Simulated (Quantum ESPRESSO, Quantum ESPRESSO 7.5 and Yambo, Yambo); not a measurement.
# WS2 (2H monolayer): G0W0 with Yambo, start to end

Aim: the G0W0 gap of WS2 (2H monolayer) on PBE, step by step.

Method: PBE and many-body steps on it, plane waves, in Quantum ESPRESSO 7.5 and Yambo 5.3.0.

**What was measured.**

- Gap 2.238 ± 0.003 eV: free-particle direct gap at K; magneto-absorption of Rydberg excitons; 4 K; monolayer (exfoliated monolayer encapsulated in hBN) (“Revealing exciton masses and dielectric properties of monolayer semiconductors with high magnetic fields”, 2019, pmc:6744484).

- Gap 2.4 eV: quasiparticle direct gap at K, n=1 exciton energy plus estimated binding energy; reflectance contrast with empirical exciton scaling; 70 K; monolayer (exfoliated uncapped monolayer on fused silica) on fused silica (“Coulomb engineering of the bandgap in 2D semiconductors”, 2017, arxiv:1702.01204).

- Gap 2.14 eV: transport (quasiparticle) gap of monolayer from electron and hole threshold voltage difference; ionic liquid gated FET transport; 240 K; monolayer (exfoliated monolayer on SiO2/Si covered by DEME-TFSI ionic liquid) (“Mono- and Bilayer WS2 Light-Emitting Transistors”, 2014, arxiv:1403.7551).

- Gap 2 eV: optical gap from absorption spectrum; optical absorption; monolayer (“Oxidation kinetics and non-Marcusian charge transfer in dimensionally confined semiconductors”, 2023, pmc:10333350).

- Gap 1.985 eV: optical gap: neutral A exciton PL peak position (not the exciton binding energy); photoluminescence, Lorentzian decomposition; monolayer (as-prepared CVD monolayer on SiO2/Si) on SiO2/Si (“Control of Radiative Exciton Recombination by Charge Transfer Induced Surface Dipoles in MoS2 and WS2 Monolayers”, 2016, pmc:4823649).

This is a selection; 30 further reports are not listed.

## Step 1: The starting structure

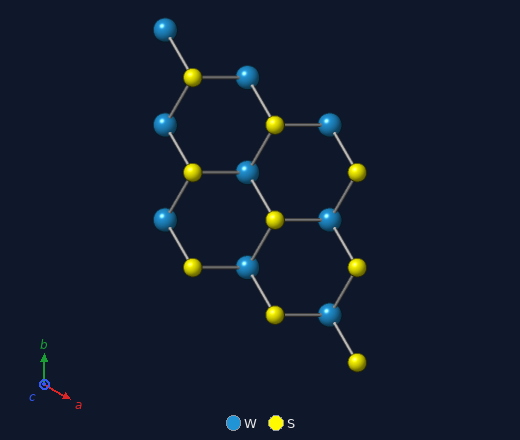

The cell as given, from above (tungsten blue, sulfur yellow). 3×3×1 cells are drawn.

The cell holds 3 atoms: 1 W and 2 S. Its edges and angles: a = 3.187 Å, b = 3.187 Å, c = 16.000 Å, α = 90.0°, β = 90.0°, γ = 120.0°. Vacuum lies along c.

The structure was relaxed with PBE. The runs that relaxed it are not among those shown. Spin-orbit coupling is left out unless a step names it.

## Step 2: Ground state

This step: Quantum ESPRESSO 7.5; DFT, PBE, plane waves, norm-conserving pseudopotentials.

The ground-state density comes first.

pw.in

```
&control
  calculation = 'scf'
  prefix = 'x'
  outdir = 'o'
  pseudo_dir = 'pseudo'
/
&system
  ibrav = 0
  nat = 3
  ntyp = 2
  ecutwfc = 62.0
  nbnd = 18
  force_symmorphic = .true.
/
&electrons
  conv_thr = 1e-10
  electron_maxstep = 80
  mixing_beta = 0.5
/
ATOMIC_SPECIES
  W 183.84 W.upf
  S 32.06 S.upf
CELL_PARAMETERS angstrom
  3.1869316789 -0.0000000002 0.0000000000
  -1.5934658393 2.7599637942 0.0000000000
  0.0000000000 0.0000000000 16.0000000000
ATOMIC_POSITIONS crystal
  W 0.3333333333 0.6666666667 0.5000000000
  S 0.6666666667 0.3333333333 0.5982131476
  S 0.6666666667 0.3333333333 0.4017868524
K_POINTS automatic
  12 12 1 0 0 0
```

Launch:

```console
$ OMP_NUM_THREADS=1 mpirun -n 8 pw.x -nk 8 -in pw.in > pw.out
```

Log:

```text
Program PWSCF v.7.5 starts

     This program is part of the open-source Quantum ESPRESSO suite
     for quantum simulation of materials; please cite
         "P. Giannozzi et al., J. Phys.:Condens. Matter 21 395502 (2009);
         "P. Giannozzi et al., J. Phys.:Condens. Matter 29 465901 (2017);
         "P. Giannozzi et al., J. Chem. Phys. 152 154105 (2020);
     in publications or presentations arising from this work. More details at
     Message from routine setup:
     using ibrav=0 with symmetry is DISCOURAGED, use correct ibrav instead

     G-vector sticks info

     bravais-lattice index     =            0
     lattice parameter (alat)  =       6.0224  a.u.
     unit-cell volume          =     949.7137 (a.u.)^3
     number of atoms/cell      =            3
     number of atomic types    =            2
     number of electrons       =        26.00
     number of Kohn-Sham states=           18
     kinetic-energy cutoff     =      62.0000  Ry
     charge density cutoff     =     248.0000  Ry
     scf convergence threshold =      1.0E-10
     mixing beta               =       0.5000
     number of iterations used =            8  plain     mixing
     Exchange-correlation= PBE
                           (   1   4   3   4   0   0   0)

     celldm(1)=   6.022428  celldm(2)=   0.000000  celldm(3)=   0.000000
     celldm(4)=   0.000000  celldm(5)=   0.000000  celldm(6)=   0.000000

     crystal axes: (cart. coord. in units of alat)
               a(1) = (   1.000000  -0.000000   0.000000 )
               a(2) = (  -0.500000   0.866025   0.000000 )
               a(3) = (   0.000000   0.000000   5.020503 )

     reciprocal axes: (cart. coord. in units 2 pi/alat)
               b(1) = (  1.000000  0.577350 -0.000000 )
               b(2) = (  0.000000  1.154701 -0.000000 )
               b(3) = ( -0.000000 -0.000000  0.199183 )
     Pseudo is Norm-conserving + core correction, Zval = 14.0
     Generated using ONCVPSP code by D. R. Hamann
     Using radial grid of 1396 points,  8 beta functions with:
     Pseudo is Norm-conserving + core correction, Zval =  6.0
     Generated using ONCVPSP code by D. R. Hamann
     Using radial grid of 1146 points,  6 beta functions with:
     W                14.00   183.84000     W ( 1.00)
     S                 6.00    32.06000     S ( 1.00)

     12 Sym. Ops. (no inversion) found

   Cartesian axes

     site n.     atom                  positions (alat units)
         1        W      tau(   1) = (  -0.0000000   0.5773503   2.5102515  )
         2        S      tau(   2) = (   0.5000000   0.2886751   3.0033309  )
         3        S      tau(   3) = (   0.5000000   0.2886751   2.0171721  )

     number of k points=    19
                       cart. coord. in units 2pi/alat
        k(    1) = (   0.0000000   0.0000000   0.0000000), wk =   0.0138889
        k(    2) = (   0.0000000   0.0962250   0.0000000), wk =   0.0833333
        k(    3) = (   0.0000000   0.1924501   0.0000000), wk =   0.0833333
        k(    4) = (   0.0000000   0.2886751   0.0000000), wk =   0.0833333
        k(    5) = (   0.0000000   0.3849002   0.0000000), wk =   0.0833333
        k(    6) = (   0.0000000   0.4811252   0.0000000), wk =   0.0833333
        k(    7) = (  -0.0000000  -0.5773503   0.0000000), wk =   0.0416667
        k(    8) = (   0.0833333   0.1443376   0.0000000), wk =   0.0833333
        k(    9) = (   0.0833333   0.2405626   0.0000000), wk =   0.1666667
        k(   10) = (   0.0833333   0.3367877   0.0000000), wk =   0.1666667
     [... 7 further rows ...]
        k(   18) = (   0.2500000   0.5292377   0.0000000), wk =   0.1666667
        k(   19) = (   0.3333333   0.5773503   0.0000000), wk =   0.0277778

     Dense  grid:    62407 G-vectors     FFT dimensions: (  32,  32, 160)

     Initial potential from superposition of free atoms

     starting charge      25.9994, renormalised to      26.0000
     Starting wfcs are   18 randomized atomic wfcs

     per-process dynamical memory:    52.2 Mb

     Self-consistent Calculation

     iteration #  1     ecut=    62.00 Ry     beta= 0.50

     Threshold (ethr) on eigenvalues was too large:
     Diagonalizing with lowered threshold

     total energy              =    -196.01578828 Ry
     estimated scf accuracy    <       0.09601047 Ry

     iteration #  2     ecut=    62.00 Ry     beta= 0.50

     total energy              =    -196.02487284 Ry
     estimated scf accuracy    <       0.02864383 Ry

     iteration #  3     ecut=    62.00 Ry     beta= 0.50

     total energy              =    -196.03042314 Ry
     estimated scf accuracy    <       0.03230856 Ry

     iteration #  4     ecut=    62.00 Ry     beta= 0.50

     total energy              =    -196.03453311 Ry
     estimated scf accuracy    <       0.00073704 Ry

     iteration #  5     ecut=    62.00 Ry     beta= 0.50

     total energy              =    -196.03468669 Ry
     estimated scf accuracy    <       0.00037476 Ry

     iteration #  6     ecut=    62.00 Ry     beta= 0.50

     total energy              =    -196.03472203 Ry
     estimated scf accuracy    <       0.00001566 Ry

     iteration #  7     ecut=    62.00 Ry     beta= 0.50

     total energy              =    -196.03472791 Ry
     estimated scf accuracy    <       0.00000182 Ry

     iteration #  8     ecut=    62.00 Ry     beta= 0.50

     total energy              =    -196.03472776 Ry
     estimated scf accuracy    <       0.00000069 Ry

     iteration #  9     ecut=    62.00 Ry     beta= 0.50

     total energy              =    -196.03472795 Ry
     estimated scf accuracy    <       0.00000008 Ry

     iteration # 10     ecut=    62.00 Ry     beta= 0.50

     total energy              =    -196.03472795 Ry
     estimated scf accuracy    <       0.00000001 Ry

     iteration # 11     ecut=    62.00 Ry     beta= 0.50

     total energy              =    -196.03472796 Ry
     estimated scf accuracy    <          9.8E-10 Ry

     iteration # 12     ecut=    62.00 Ry     beta= 0.50

     total energy              =    -196.03472796 Ry
     estimated scf accuracy    <          1.1E-10 Ry

     iteration # 13     ecut=    62.00 Ry     beta= 0.50

     End of self-consistent calculation

          k = 0.0000 0.0000 0.0000 (  7833 PWs)   bands (ev):

   -73.4103 -37.6401 -37.4887 -37.4887 -14.0833 -12.4619  -5.6711  -2.1900
    -2.1900  -1.4560  -0.9677  -0.9677   0.6068   3.5180   3.5180   3.6644
     3.6644   5.5754

          k = 0.0000 0.0962 0.0000 (  7843 PWs)   bands (ev):

   -73.4092 -37.6360 -37.5110 -37.4939 -13.9700 -12.4200  -5.5349  -2.4869
    -2.0792  -1.8552  -1.1459  -0.7682   0.5483   3.3897   3.4196   3.5639
     3.7293   5.8697

          k = 0.0000 0.1925 0.0000 (  7875 PWs)   bands (ev):

   -73.4063 -37.6251 -37.5716 -37.5080 -13.6472 -12.3011  -5.1676  -3.1748
    -2.4987  -1.7739  -1.5618  -0.7578   0.2854   3.0003   3.3467   3.4352
     4.2152   6.3520

          k = 0.0000 0.2887 0.0000 (  7885 PWs)   bands (ev):

     [... further k-points ...]

     highest occupied, lowest unoccupied level (ev):     0.6478    2.4591

!    total energy              =    -196.03472796 Ry
     estimated scf accuracy    <          4.9E-11 Ry

     The total energy is the sum of the following terms:
     one-electron contribution =    -783.52397611 Ry
     hartree contribution      =     392.45804790 Ry
     xc contribution           =     -45.87677102 Ry
     ewald contribution        =     240.90797128 Ry

     convergence has been achieved in  13 iterations

     XML data file, charge density, pseudopotentials, collected wavefunctions

=------------------------------------------------------------------------------=
   JOB DONE.
=------------------------------------------------------------------------------=
```

Elapsed: 11 s, on 8 MPI ranks of AMD EPYC 7B13 (Zen 3), shared host; peak memory 0.79 GiB.

Numbers from this step:

- total energy: -2667.1884 eV
- gap: 1.811 eV
- k of the valence top: 0.3333, 0.3333, 0
- k of the conduction bottom: 0.3333, 0.3333, 0
- least direct gap: 1.811 eV

The gap is direct, at (0.333, 0.333, 0.000).

## Step 3: Bands along the symmetry lines

Levels along a band path, at the cheap level, show where the edges lie and whether the meshes to come will hold them.

pw.in

```
&control
  calculation = 'bands'
  prefix = 'x'
  outdir = 'o'
  pseudo_dir = 'pseudo'
/
&system
  ibrav = 0
  nat = 3
  ntyp = 2
  ecutwfc = 62.0
  nbnd = 19
  force_symmorphic = .true.
/
&electrons
  conv_thr = 1e-9
  electron_maxstep = 80
  diago_full_acc = .true.
  diago_thr_init = 5e-6
/
ATOMIC_SPECIES
  W 183.84 W.upf
  S 32.06 S.upf
CELL_PARAMETERS angstrom
  3.1869316789 -0.0000000002 0.0000000000
  -1.5934658393 2.7599637942 0.0000000000
  0.0000000000 0.0000000000 16.0000000000
ATOMIC_POSITIONS crystal
  W 0.3333333333 0.6666666667 0.5000000000
  S 0.6666666667 0.3333333333 0.5982131476
  S 0.6666666667 0.3333333333 0.4017868524
K_POINTS crystal
  25
  0.00000000 0.00000000 0.00000000 1
  0.06250000 0.00000000 0.00000000 1
  0.12500000 0.00000000 0.00000000 1
  0.18750000 0.00000000 0.00000000 1
  0.25000000 0.00000000 0.00000000 1
  0.31250000 0.00000000 0.00000000 1
  0.37500000 0.00000000 0.00000000 1
  0.43750000 0.00000000 0.00000000 1
  0.50000000 0.00000000 0.00000000 1
  0.47916667 0.04166667 0.00000000 1
  0.45833333 0.08333333 0.00000000 1
  0.43750000 0.12500000 0.00000000 1
  0.41666666 0.16666666 0.00000000 1
  0.39583333 0.20833333 0.00000000 1
  0.37500000 0.25000000 0.00000000 1
  0.35416666 0.29166666 0.00000000 1
  0.33333333 0.33333333 0.00000000 1
  0.29166666 0.29166666 0.00000000 1
  0.25000000 0.25000000 0.00000000 1
  0.20833333 0.20833333 0.00000000 1
  0.16666666 0.16666666 0.00000000 1
  0.12500000 0.12500000 0.00000000 1
  0.08333333 0.08333333 0.00000000 1
  0.04166667 0.04166667 0.00000000 1
  0.00000000 0.00000000 0.00000000 1
```

Log:

```text
[banner, memory and clock lines left out]
Program PWSCF v.7.5 starts

     Atomic positions and unit cell read from directory:
     o/x.save/

     Message from routine setup:
     using ibrav=0 with symmetry is DISCOURAGED, use correct ibrav instead

     G-vector sticks info

     bravais-lattice index     =            0
     lattice parameter (alat)  =       6.0224  a.u.
     unit-cell volume          =     949.7137 (a.u.)^3
     number of atoms/cell      =            3
     number of atomic types    =            2
     number of electrons       =        26.00
     number of Kohn-Sham states=           19
     kinetic-energy cutoff     =      62.0000  Ry
     charge density cutoff     =     248.0000  Ry
     Exchange-correlation= PBE
                           (   1   4   3   4   0   0   0)

     celldm(1)=   6.022428  celldm(2)=   0.000000  celldm(3)=   0.000000
     celldm(4)=   0.000000  celldm(5)=   0.000000  celldm(6)=   0.000000

     crystal axes: (cart. coord. in units of alat)
               a(1) = (   1.000000  -0.000000   0.000000 )
               a(2) = (  -0.500000   0.866025   0.000000 )
               a(3) = (   0.000000   0.000000   5.020503 )

     reciprocal axes: (cart. coord. in units 2 pi/alat)
               b(1) = (  1.000000  0.577350 -0.000000 )
               b(2) = (  0.000000  1.154701 -0.000000 )
               b(3) = ( -0.000000 -0.000000  0.199183 )
     Pseudo is Norm-conserving + core correction, Zval = 14.0
     Generated using ONCVPSP code by D. R. Hamann
     Using radial grid of 1396 points,  8 beta functions with:
     Pseudo is Norm-conserving + core correction, Zval =  6.0
     Generated using ONCVPSP code by D. R. Hamann
     Using radial grid of 1146 points,  6 beta functions with:
     W                14.00   183.84000     W ( 1.00)
     S                 6.00    32.06000     S ( 1.00)

     12 Sym. Ops. (no inversion) found

   Cartesian axes

     site n.     atom                  positions (alat units)
         1        W      tau(   1) = (  -0.0000000   0.5773503   2.5102515  )
         2        S      tau(   2) = (   0.5000000   0.2886751   3.0033309  )
         3        S      tau(   3) = (   0.5000000   0.2886751   2.0171721  )

     number of k points=    25
                       cart. coord. in units 2pi/alat
        k(    1) = (   0.0000000   0.0000000   0.0000000), wk =   0.0800000
        k(    2) = (   0.0625000   0.0360844   0.0000000), wk =   0.0800000
        k(    3) = (   0.1250000   0.0721688   0.0000000), wk =   0.0800000
[...]
[... 13 further rows ...]
        k(   24) = (   0.0416667   0.0721688   0.0000000), wk =   0.0800000
        k(   25) = (   0.0000000   0.0000000   0.0000000), wk =   0.0800000

     Dense  grid:    62407 G-vectors     FFT dimensions: (  32,  32, 160)

     The potential is recalculated from file :
     o/x.save/charge-density

     Starting wfcs are   18 randomized atomic wfcs +    1 random wfcs

     Band Structure Calculation

     End of band structure calculation

          k = 0.0000 0.0000 0.0000 (  7833 PWs)   bands (ev):

   -73.4103 -37.6400 -37.4886 -37.4886 -14.0833 -12.4618  -5.6711  -2.1899
    -2.1899  -1.4559  -0.9676  -0.9676   0.6068   3.5180   3.5180   3.6644
     3.6644   5.5754   6.2014

          k = 0.0625 0.0361 0.0000 (  7839 PWs)   bands (ev):

   -73.4096 -37.6377 -37.5013 -37.4915 -14.0192 -12.4381  -5.5937  -2.3622
[...]
3.6407   5.7608   6.4073

          k = 0.1250 0.0722 0.0000 (  7867 PWs)   bands (ev):

[...]
3.9549   6.1011   6.4901

[...]
k = 0.0417 0.0722 0.0000 (  7841 PWs)   bands (ev):

[...]
3.6836   5.8107   6.2907

          k = 0.0000 0.0000 0.0000 (  7833 PWs)   bands (ev):

   -73.4103 -37.6400 -37.4886 -37.4886 -14.0833 -12.4618  -5.6711  -2.1899
    -2.1899  -1.4559  -0.9676  -0.9676   0.6068   3.5180   3.5180   3.6644
     3.6644   5.5754   6.2014

     XML data file, pseudopotentials, collected wavefunctions
```

It took 4.8 s on 8 MPI ranks; peak memory 0.69 GiB; 36 s of CPU time.

This step gave:

```
gap                        : 1.811 eV
k of the valence top       : 0.3333, 0.3333, 0
k of the conduction bottom : 0.3333, 0.3333, 0
least direct gap           : 1.811 eV
```

The gap is 1.811 eV, as in the run before at this level.

Electronic bands along the path, in eV, zero at the top of the highest filled band:

| point | band 10 | band 11 | band 12 | band 13 | band 14 | band 15 | band 16 | band 17 |
| --- | --- | --- | --- | --- | --- | --- | --- | --- |
| Γ | -2.10 | -1.62 | -1.62 | -0.04 | 2.87 | 2.87 | 3.02 | 3.02 |
| M | -3.39 | -2.12 | -1.28 | -0.92 | 2.84 | 3.28 | 4.03 | 4.69 |
| K | -3.88 | -3.23 | -2.37 | 0.00 | 1.81 | 3.33 | 4.01 | 5.49 |
| Γ | -2.10 | -1.62 | -1.62 | -0.04 | 2.87 | 2.87 | 3.02 | 3.02 |

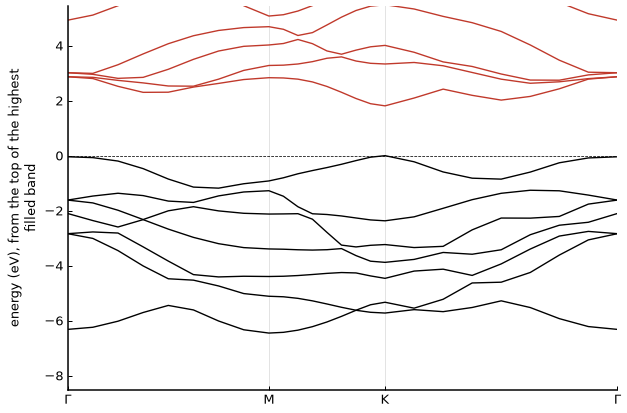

Electronic bands along the path; lines of filled and empty bands in two colours.

(Continued in part 2 of 3.)

[Paths, hosts, dates, memory and timing lines, banners, echoed tables and standing remarks are left out of the program output.]

[Logs are printed without paths, hosts, clocks, repeated set-up lines and the standing remarks that a program may print on its own settings, such as how far it seeks lower states.]

[Runs of the session that timed out or met a known fault of the program may be left out.]

[Hosts, paths, dates, database ids (printed as entryN), source tags and the programs' standing remarks are cut or masked in the printed files.]
